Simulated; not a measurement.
# Single-point calculation, with input and output: TiV₃Si₈

- system: TiV₃Si₈ (C222, 12 atoms in the cell)
- method: DFT, PBEsol, dispersion d4, plane waves, PAW, spin-polarised

The structure derives from an entry of the Crystallography Open Database. Figures and captions count atoms from 1; the log counts them from 0 in places.

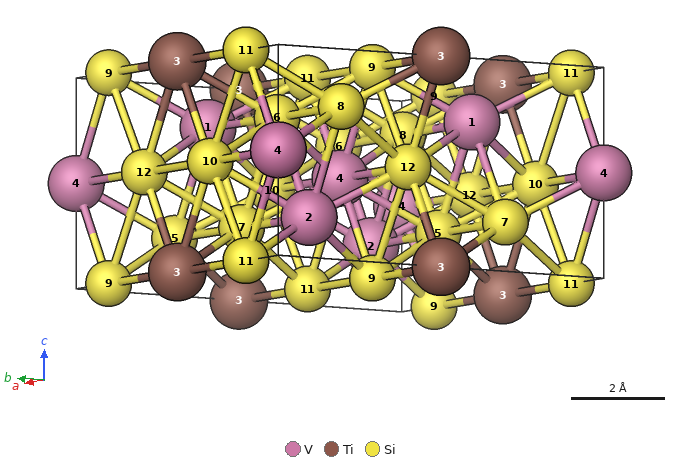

Fig. 1: The structure (ball-and-stick view of the cell 2 times as large as that of the calculation, set on its symmetry axes, seen at an oblique angle; atoms are numbered from 1 in the order of the input). Near neighbours in the crystal (not all of them lie inside the picture): V has 10 Si at 2.47 to 2.70 Å; Ti has 10 Si at 2.51 to 2.71 Å; Si has 5 Si at 2.45 to 2.71 Å, 1 Ti at 2.51 to 2.71 Å and 4 V at 2.47 to 2.70 Å; Si has 5 Si at 2.47 to 2.69 Å, 2 Ti at 2.63 Å and 3 V at 2.49 to 2.69 Å.

**Summary**

| quantity | value |
| --- | --- |
| outcome | converged |
| space group (tolerance 0.01 Å) | C222 (21) |
| electrons treated | 83 |
| free energy | −16111.9148 eV |
| Fermi energy | 14.137 eV |
| gap on the k-point mesh | none (metallic) |
| net moment of the cell | 0.00 μB |
| integrated absolute moment | 0.00 μB |
| pressure | −3.12 GPa |
| largest force (length of the vector) | 0.014 eV/Å |
| hardware | 2 threads of AMD EPYC (Zen 3), 32 GiB of memory available, shared host |
| wall time | 81 s (CPU time 2.6 min) |
| peak memory | 1 GiB |

Settings chosen away from the usual ones: hamiltonian.dispersion set to d4; scf.convergence.dr2_threshold set to 1e-08. The program warns: some starting moments were not kept; the SCF threshold is looser than advised for the printed stress.

**The input**
```yaml
crystal:
  lattice:
    - [4.5750027246, 0.0, 0.0]
    - [0.0, -3.9920000173, 4.1920351896]
    - [0.0, -3.9920000173, -4.1920351896]
  atoms:
    - { symbol: V, position: [0.2465711647, 0.5, 0.0], spin: 2.0 }
    - { symbol: V, position: [0.7534288353, 0.0, 0.5], spin: 2.0 }
    - { symbol: Ti, position: [0.0, 0.5, 0.5] }
    - { symbol: V, position: [0.5, 0.0, 1.0], spin: 2.0 }
    - { symbol: Si, position: [0.74687067, 0.6645104511, 0.160041239] }
    - { symbol: Si, position: [0.25312933, 0.160041239, 0.6645104511] }
    - { symbol: Si, position: [0.74687067, 0.3354895489, 0.839958761] }
    - { symbol: Si, position: [0.25312933, 0.839958761, 0.3354895489] }
    - { symbol: Si, position: [0.0, 0.8394228098, 0.8394228098] }
    - { symbol: Si, position: [0.5, 0.3371416998, 0.3371416998] }
    - { symbol: Si, position: [0.0, 0.1605771902, 0.1605771902] }
    - { symbol: Si, position: [0.5, 0.6628583002, 0.6628583002] }
basis:
  ecutwfc: 420
kpoints:
  mp_grid: { grid: [8, 6, 6] }
hamiltonian:
  xc: pbesol
  dispersion: d4
scf:
  occupations: { method: gaussian, width: 0.1 }
  convergence: { dr2_threshold: 1.0e-08 }
output:
  forces: true
  eigenvalues: true
  stress: true
magnetization:
  spin_polarized: true
```

Launch command:
```bash
dft run input.yaml --threads 2 --pin off --max-ram 5120MiB --backend cpu --events-out ev --progress --plain --runs-dir out
```

**Output**
```
Warning: output.stress: scf.convergence.dr2_threshold = 1e-8 eV is looser than the 1.2e-9 eV advised for a printed stress (1e-10 eV for each atom of the cell: 12). What an SCF threshold leaves in a stress goes as its square root, and in the free energy as the threshold itself, and one threshold admits the most on a small cell: of the crystals measured, under no hybrid functional and no lock of the moments, on runs that ended without the residual-converged pass, on stresses that held no estimate of that error, the worst erred by over 100 MPa in a component at 1e-7 eV an atom and by under 5 at 1e-10. Set scf.convergence.dr2_threshold to 1.2e-9 eV or tighter. The threshold is an SCF's pass mark: one that does not reach it within its budget of iterations ends unconverged, or closes short of it on a stop that the run arms, and scf.convergence.dr2_threshold's page says what that costs each kind of run
Engine: dft, x86_64-unknown-linux-gnu
Pseudopotentials: kind: paw
Pseudopotential: V, paw, valence charge 13, recommended cutoff 420 eV (normal), V.paw
Pseudopotential: Ti, paw, valence charge 12, recommended cutoff 420 eV (normal), Ti.paw
Pseudopotential: Si, paw, valence charge 4, recommended cutoff 420 eV (normal), Si.paw
Functional definition: PBEsol
  exchange = pbesol_x
  correlation = pbesol_c
Crystal: 12 atoms, lattice volume = 153.122 Å³
Basis set: ecut = 420 eV, 2989 PW (Γ), exchange–correlation on 64×80×80 points (8 copies of the dense FFT grid, shifted against one another)
Bands: 57, of which v1, the nominal top of the filled ones, is band 42 counted from 1 (41 counted from 0)
Symmetry: 4 space group operations
Space group: C222 (ITA 21), of the structure as read, at distance tolerance 5.3e-5 Å
Magnetic group: BNS 21.38 (UNI 136), of the structure as read, at distance tolerance 5.3e-5 Å
k-points: 65 of 288 (time reversal used)
Non-local potential: V, projectors of the file, l = 0: 3, l = 1: 2, l = 2: 3, l = 3: 1
Non-local potential: Ti, projectors of the file, l = 0: 3, l = 1: 2, l = 2: 3, l = 3: 1
Non-local potential: Si, projectors of the file, l = 0: 2, l = 1: 2, l = 2: 2
PAW form: soft (Blöchl's): semilocal exchange-correlation on the pseudo side does not see the compensation charge
PAW frozen core: V, regenerated for the run's functional, and the local potential with it (the file was generated under x = pbe(κ = 0.804, μ = 0.2195149727645171), c = pbe(β = 0.06672455060314922))
PAW frozen core: Ti, regenerated for the run's functional, and the local potential with it (the file was generated under x = pbe(κ = 0.804, μ = 0.2195149727645171), c = pbe(β = 0.06672455060314922))
PAW frozen core: Si, regenerated for the run's functional, and the local potential with it (the file was generated under x = pbe(κ = 0.804, μ = 0.2195149727645171), c = pbe(β = 0.06672455060314922))
PAW one-centre angular grid: V, 590 points (default); XC on 64 Gauss nodes
PAW one-centre angular grid: Ti, 590 points (default); XC on 64 Gauss nodes
PAW one-centre angular grid: Si, 110 points (default); XC on 64 Gauss nodes
Initial density: superposition of atomic densities (chi_scale 0.1, normalization cell)
Starting moments: Σ|m| = 6 μB on 3 of 12 sites
Initial wavefunctions: pseudopotential atomic-orbital guess
Functional: x = pbesol(κ = 0.804, μ = 0.12345679012345678), c = pbesol(β = 0.046)
SCF iter   1: F=—  HF=-16114.946973 eV  |F-HF|=—  |Δ(HF+E_count)|=         —  Δρ=9.41e-2 (↑9.41e-2 ↓4.44e-2)  dr2=8.64e0  dr2_m=6.08e0  M=0.449 μB ∫|m|=1.087 μB  β_m=0.30  ethr=3.10e-3  ⟨swp⟩=7.5  Hψ=31103  notcnv=0
Mixer restart at iter 1: flushing history
preconditioner: auto → Kerker (q_TF=auto, 2.464 Å⁻¹)  [metal: Δε(μ)=0.011 eV  Ē_g=7.415 eV  σ=0.100 eV  W_gap=0.06  n_scr=34 (ndim 8)  ℏωp=21.4 eV  f_vac=0.000  D(μ)=5.33/eV (n_scr^D=38)]
spin=Collinear: Kerker preconditioning applied to the charge; magnetization (m = ρ↑ − ρ↓) channel mixes plain (no charge-response kernel on spin).
SCF iter   2: F=—  HF=-16111.047142 eV  |F-HF|=—  |Δ(HF+E_count)|=    3.90e0  Δρ=5.48e-2 (↑5.48e-2 ↓4.35e-2)  dr2=1.53e0  dr2_m=3.09e0  M=0.476 μB ∫|m|=0.929 μB  β_m=0.52  ethr=3.10e-3  ⟨swp⟩=3.3  Hψ=13899  notcnv=0  defer=936
SCF iter   3: F=—  HF=-16111.534228 eV  |F-HF|=—  |Δ(HF+E_count)|=   4.87e-1  Δρ=2.21e-2 (↑1.40e-2 ↓2.21e-2)  dr2=8.46e-1  dr2_m=3.74e-1  M=0.333 μB ∫|m|=0.555 μB  β_m=0.68  ethr=1.85e-3  ⟨swp⟩=2.1  Hψ=12207  notcnv=0  defer=936
SCF iter   4: F=—  HF=-16112.056986 eV  |F-HF|=—  |Δ(HF+E_count)|=   5.23e-1  Δρ=9.27e-3 (↑8.86e-3 ↓9.27e-3)  dr2=9.51e-1  dr2_m=1.62e-2  M=0.115 μB ∫|m|=0.203 μB  β_m=0.63  ethr=1.02e-3  ⟨swp⟩=3.2  Hψ=13340  notcnv=0  defer=913
SCF iter   5: F=—  HF=-16111.879253 eV  |F-HF|=—  |Δ(HF+E_count)|=   1.78e-1  Δρ=2.78e-3 (↑2.78e-3 ↓2.19e-3)  dr2=4.26e-2  dr2_m=1.48e-3  M=0.054 μB ∫|m|=0.103 μB  β_m=0.78  ethr=1.02e-3  ⟨swp⟩=2.6  Hψ=10283  notcnv=0  defer=855
SCF iter   6: F=—  HF=-16111.900372 eV  |F-HF|=—  |Δ(HF+E_count)|=   2.11e-2  Δρ=2.21e-3 (↑2.21e-3 ↓1.87e-3)  dr2=3.60e-2  dr2_m=7.13e-5  M=0.016 μB ∫|m|=0.029 μB  β_m=0.89  ethr=5.13e-5  ⟨swp⟩=2.7  Hψ=12844  notcnv=0  defer=855
SCF iter   7: F=—  HF=-16111.914755 eV  |F-HF|=—  |Δ(HF+E_count)|=   1.44e-2  Δρ=3.75e-4 (↑3.47e-4 ↓3.75e-4)  dr2=7.17e-5  dr2_m=1.59e-4  M=0.013 μB ∫|m|=0.022 μB  β_m=0.83  ethr=4.34e-5  ⟨swp⟩=2.0  Hψ=10367  notcnv=0  defer=855
SCF iter   8: F=—  HF=-16111.914729 eV  |F-HF|=—  |Δ(HF+E_count)|=   2.67e-5  Δρ=1.97e-4 (↑1.97e-4 ↓9.96e-5)  dr2=6.15e-5  dr2_m=2.53e-5  M=0.006 μB ∫|m|=0.010 μB  β_m=0.90  ethr=8.64e-8  ⟨swp⟩=2.0  Hψ=13074  notcnv=0  defer=854
SCF iter   9: F=—  HF=-16111.914754 eV  |F-HF|=—  |Δ(HF+E_count)|=   2.56e-5  Δρ=1.17e-4 (↑1.17e-4 ↓4.23e-5)  dr2=5.30e-5  dr2_m=3.37e-6  M=0.003 μB ∫|m|=0.004 μB  β_m=0.93  ethr=7.42e-8  ⟨swp⟩=2.0  Hψ=11693  notcnv=0  defer=854
SCF iter  10: F=—  HF=-16111.914766 eV  |F-HF|=—  |Δ(HF+E_count)|=   1.18e-5  Δρ=3.59e-5 (↑1.32e-5 ↓3.59e-5)  dr2=4.74e-6  dr2_m=2.63e-7  M=0.001 μB ∫|m|=0.001 μB  β_m=0.88  ethr=6.39e-8  ⟨swp⟩=2.1  Hψ=10445  notcnv=0  defer=854
SCF iter  11: F=—  HF=-16111.914766 eV  |F-HF|=—  |Δ(HF+E_count)|=   3.33e-7  Δρ=5.23e-6 (↑5.23e-6 ↓5.04e-6)  dr2=1.18e-7  dr2_m=8.52e-9  M=0.000 μB ∫|m|=0.000 μB  β_m=0.90  ethr=5.72e-9  ⟨swp⟩=2.1  Hψ=9806  notcnv=0  defer=854
SCF iter  12: F=—  HF=-16111.914767 eV  |F-HF|=—  |Δ(HF+E_count)|=   5.05e-8  Δρ=4.31e-6 (↑3.71e-6 ↓4.31e-6)  dr2=1.68e-7  dr2_m=4.26e-10  M=0.000 μB ∫|m|=0.000 μB  β_m=0.90  ethr=1.42e-10  ⟨swp⟩=2.0  Hψ=11958  notcnv=0  defer=854
SCF iter  13: F=—  HF=-16111.914767 eV  |F-HF|=—  |Δ(HF+E_count)|=   9.54e-9  Δρ=1.21e-6 (↑1.21e-6 ↓1.14e-6)  dr2=1.44e-8  dr2_m=1.06e-10  M=0.000 μB ∫|m|=0.000 μB  β_m=0.86  ethr=1.42e-10  ⟨swp⟩=2.0  Hψ=9558  notcnv=0  defer=854
SCF iter  14: F=—  HF=-16111.914767 eV  |F-HF|=—  |Δ(HF+E_count)|=   1.50e-9  Δρ=7.01e-7 (↑7.01e-7 ↓5.75e-7)  dr2=3.01e-9  dr2_m=1.38e-11  M=0.000 μB ∫|m|=0.000 μB  β_m=0.77  ethr=1.73e-11  ⟨swp⟩=2.1  Hψ=11135  notcnv=0  defer=854
SCF iter  15: F=—  HF=-16111.914767 eV  |F-HF|=—  |Δ(HF+E_count)|=  5.97e-10  Δρ=4.08e-7 (↑4.08e-7 ↓3.88e-7)  dr2=1.43e-9  dr2_m=2.21e-12  M=0.000 μB ∫|m|=0.000 μB  β_m=0.89  ethr=3.63e-12  ⟨swp⟩=2.0  Hψ=8545  notcnv=0  defer=854
SCF iter  16: F=-16111.914767 eV  HF=-16111.914767 eV  |F-HF|=5.48e-10  |Δ(HF+E_count)|=  2.40e-10  Δρ=2.31e-7 (↑2.31e-7 ↓2.24e-7)  dr2=5.79e-10  dr2_m=1.99e-13  M=0.000 μB ∫|m|=0.000 μB  ethr=1.73e-12  ⟨swp⟩=8.8  Hψ=26472  notcnv=0
SCF 1 converged in 16 iterations: F = -16111.914767 eV  dr2 = 5.79e-10
  greatest PAW one-centre occupation: 1.000 electrons in one spin orbital (limit 2), on the V atom at site 3 (counted from 0), in its partial waves of l = 0
```

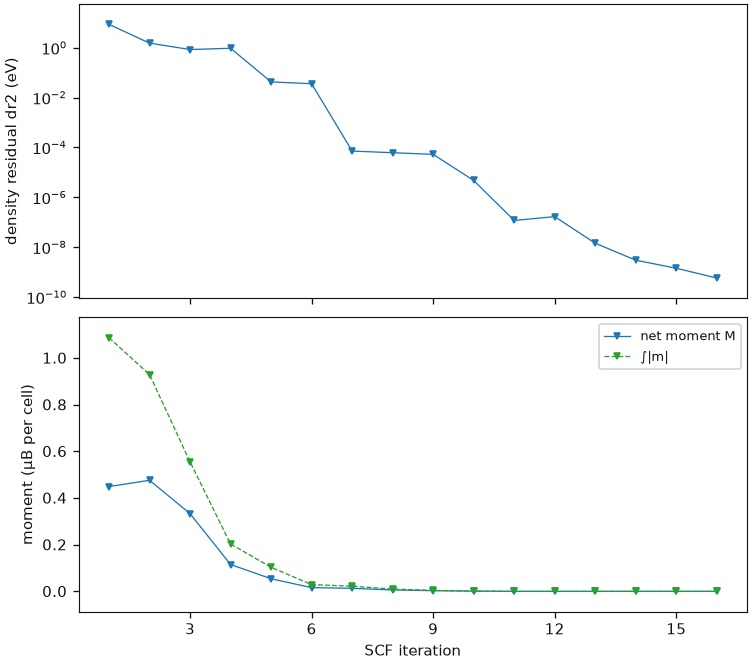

Fig. 2: Convergence of the self-consistent field: density residual dr2 and magnetic moment against the SCF iteration. The residual falls almost steadily, with no more than small rises. The net moment goes from 0.4 to 0.0 μB per cell, and ∫|m| falls to zero.

```
WARN: the starting moments were not kept: the SCF closed with an absolute magnetisation of 1.3e-6 μB, where they sum to 6 μB in size (3 sites). That is at most 0.1 of that sum. Measured as dr2_m measures the in/out step, that magnetisation stands 1.7e-13 eV from none, at or under the dr2_threshold of 1.0e-8 eV: it is no larger than a step whose dr2_m would equal this threshold. The system may hold no moment; this SCF shows only that its start led to no more than that. To try another start: raise the starting moments (crystal.atoms[].spin, magnetization.per_species, magnetization.initial_magnetization, or on a non-collinear deck that types none of these the spinor_matrix: blocks that start its atoms; where the total moment is fixed, keep their sum and leave initial_magnetization as it is; typed ones take the place of any that the run laid by itself, positive ones on a crystal's lanthanoids without a Hubbard term where scf.initial_density.shell_occupations: [] is typed) or, if the notice of its spin-set hold's release reads "site moments contracting" or "site moments show no strong build", lengthen the hold (scf.mixing.spin_hold: { on: { confirm: 4 } }). Each may lead to a state that holds a moment. A second SCF, from the converged charge density, with the starting moments and any scf.initial_density.shell_occupations laid on it anew, would have followed, and was not run: the deck does not ask for one (magnetization.retry_lost_moments is false, the default). To let it run, set magnetization.retry_lost_moments: true and run the deck again, where that key's refused combinations let it; where memory then withholds it, that run's warning says so.
SCF converged after 16 iterations
Magnetization: 0.0000 μB (41.5000 up, 41.5000 down)
Absolute magnetization: 0.0000 μB (∫|ρ↑−ρ↓|, with the PAW one-centre terms)
Spin contamination: 0.0000 ħ² per cell (⟨S²⟩ above its minimum at these occupations)
Per-site moments (μB) at R_I (Å): [(2.1494053629011236e-7, 1.0250890288033903), (2.1494053657658346e-7, 1.0250890288033903), (3.2898036993462117e-7, 1.0356826571543551), (7.076093474888996e-8, 1.0172344836011245), (-1.219763315035645e-8, 1.0099554674202174), (-1.219763307803181e-8, 1.0099554674202171), (-1.2197633075105814e-8, 1.0099554674202174), (-1.2197633024982798e-8, 1.0099554674202174), (-1.3753709936092577e-8, 1.0099554674202171), (-1.0217200202981545e-8, 1.0194380912718897), (-1.3753709802274641e-8, 1.0099554674202174), (-1.0217200033059032e-8, 1.01943809127189)]
Free energy (F): -16111.914767 eV
Harris-Foulkes:  -16111.914767 eV  (|F-HF|=5.48e-10)
Internal energy: -16111.881901 eV  (E = F + TS)
E sigma→0 (E₀):  -16111.898334 eV
Entropy (-TS):   -0.032866 eV (-2.739 meV/atom)
Fermi energy:    14.136837 eV
--- Per-component energies (eV) ---
  E_band       = -435.868087
  E_kinetic    = 1642.986607
  E_local      = -4814.801840  (includes V_loc(G=0)·N_el)
  E_nonlocal   = 80.339363
  E_hartree    = 2230.096751
  E_xc         = -943.026423
  E_vxc        = -1017.628112  (∫ρ·V_xc dr)
  E_paw        = -8275.411995  (= ΣΔE_a)
  E_vpaw       = -786.958888  (= ΣTr[D̂ρ^β])
  E_aug_tail   = 0.000959  (compensation charges beyond the density's cutoff)
  E_ewald      = -6029.763853
  E_disp       = -3.142377  (pairwise vdW)
  E_core_change = 0.840907  (= ΣΔE_core)
  E_smearing   = -0.032866  (= −TS)
  E_closure    = 0.000000  (closes the sum)
  Σ components = -16111.914767   (vs F -16111.914767, Δ=0.00e0)
--- Forces (eV/Å), atoms counted from 1 ---
  atom   1  V      0.00457865     0.00000000     0.00000000
  atom   2  V     -0.00457865     0.00000000     0.00000000
  atom   3  Ti     0.00000000     0.00000000     0.00000000
  atom   4  V      0.00000000     0.00000000     0.00000000
  atom   5  Si     0.00323702    -0.00301292     0.00221730
  atom   6  Si    -0.00323702    -0.00301292    -0.00221730
  atom   7  Si     0.00323702     0.00301292    -0.00221730
  atom   8  Si    -0.00323702     0.00301292     0.00221730
  atom   9  Si     0.00000000     0.01416127     0.00000000
  atom  10  Si    -0.00000000    -0.00616304     0.00000000
  atom  11  Si     0.00000000    -0.01416127    -0.00000000
  atom  12  Si    -0.00000000     0.00616304    -0.00000000
  max |Σ_I F_I| component: 2.08e-17 eV/Å
--- Stress (GPa, compression-positive) ---
       -3.037296       0.000000       0.000000
        0.000000      -3.190879       0.000000
        0.000000       0.000000      -3.127538
  P = ⅓ Tr σ = -3.1186 GPa (-31.186 kbar)
--- Band table (eV; the first three rows and the last of 130) ---
  k-point 0 ↑: bands = ["-49.6340", "-49.5957", "-49.5945", "-41.8237", "-23.7391", "-23.7174", "-23.6282", "-23.6135", "-23.6070", "-23.6065", "-23.5881", "-23.5419", "-23.5402", "-18.3479", "-18.3308", "-18.2206", "0.5324", "4.4289", "4.4313", "4.5301", "4.5407", "6.7345", "7.9414", "8.2263", "8.3421", "8.7922", "8.8388", "9.6799", "10.1818", "10.8418", "11.1316", "11.6903", "11.8851", "12.0832", "12.2157", "12.3569", "12.3720", "12.4062", "12.5205", "12.7420", "12.8800", "14.0469", "14.1300", "15.1982", "15.6276", "15.7270", "16.5809", "16.7077", "16.7320", "16.7496", "16.9902", "17.1110", "17.1774", "17.1902", "17.2702", "17.6586", "17.7430"]
  k-point 1 ↑: bands = ["-49.6339", "-49.5957", "-49.5947", "-41.8237", "-23.7364", "-23.7140", "-23.6338", "-23.6165", "-23.6075", "-23.6070", "-23.5856", "-23.5415", "-23.5397", "-18.3481", "-18.3310", "-18.2205", "0.6549", "3.3836", "4.5145", "4.6406", "5.6311", "6.3090", "7.1687", "8.5552", "8.9148", "9.0062", "9.3730", "9.4404", "10.0525", "10.7068", "11.4731", "11.7440", "11.7823", "11.8972", "11.9470", "12.0974", "12.2989", "12.3523", "12.5117", "12.8764", "13.1634", "13.9254", "14.0568", "15.0600", "15.5516", "15.7596", "16.2220", "16.5747", "16.6193", "16.7690", "16.8466", "17.1095", "17.2337", "17.3512", "17.4296", "17.5539", "17.8735"]
  k-point 2 ↑: bands = ["-49.6335", "-49.5958", "-49.5950", "-41.8237", "-23.7325", "-23.7008", "-23.6530", "-23.6182", "-23.6082", "-23.6072", "-23.5826", "-23.5412", "-23.5381", "-18.3485", "-18.3313", "-18.2204", "1.0177", "2.4131", "4.7545", "4.9632", "5.6839", "6.2541", "6.7209", "8.5746", "9.2283", "9.5139", "9.5718", "10.1967", "10.2459", "10.6574", "11.2235", "11.3343", "11.4930", "11.7800", "11.9831", "12.0668", "12.2014", "12.3221", "12.4768", "12.6754", "13.4520", "13.6376", "13.7956", "14.7401", "15.5600", "15.8672", "15.9276", "16.3281", "16.4366", "16.6484", "16.7466", "16.9149", "17.1391", "17.3383", "17.5713", "17.7785", "18.0222"]
  k-point 64 ↓: bands = ["-49.6326", "-49.5958", "-49.5958", "-41.8236", "-23.7006", "-23.6827", "-23.6684", "-23.6652", "-23.6083", "-23.6074", "-23.5764", "-23.5395", "-23.5390", "-18.3488", "-18.3314", "-18.2267", "3.3081", "3.4054", "3.4318", "3.5543", "5.3955", "5.5288", "5.5544", "5.7892", "10.7494", "10.7561", "10.7778", "10.7832", "11.0969", "11.1442", "11.1592", "11.2139", "11.7412", "11.7960", "11.8383", "11.8879", "12.0155", "12.1406", "12.1492", "12.4615", "14.6131", "14.7497", "14.7570", "14.8117", "15.5205", "15.5468", "15.7238", "15.9777", "16.0590", "16.2461", "16.2792", "16.5436", "16.6601", "16.7682", "16.7781", "17.2052", "17.8998"]
```

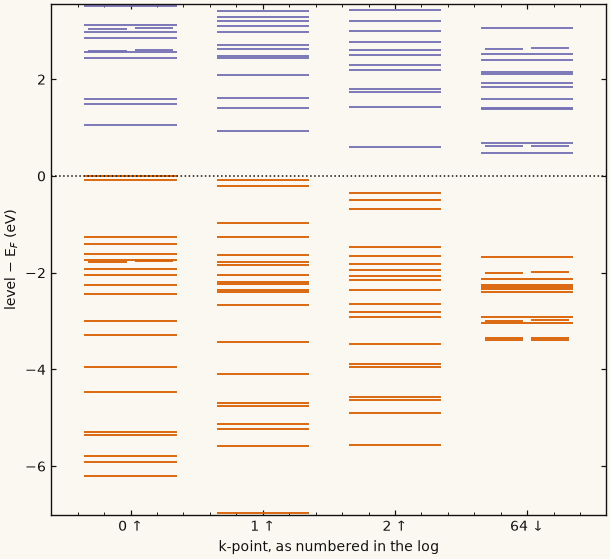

Fig. 3: Kohn–Sham levels near the Fermi level (dotted) at the few k-points that the log prints; levels within 0.02 eV of each other stand side by side. The system is metallic on the full mesh.
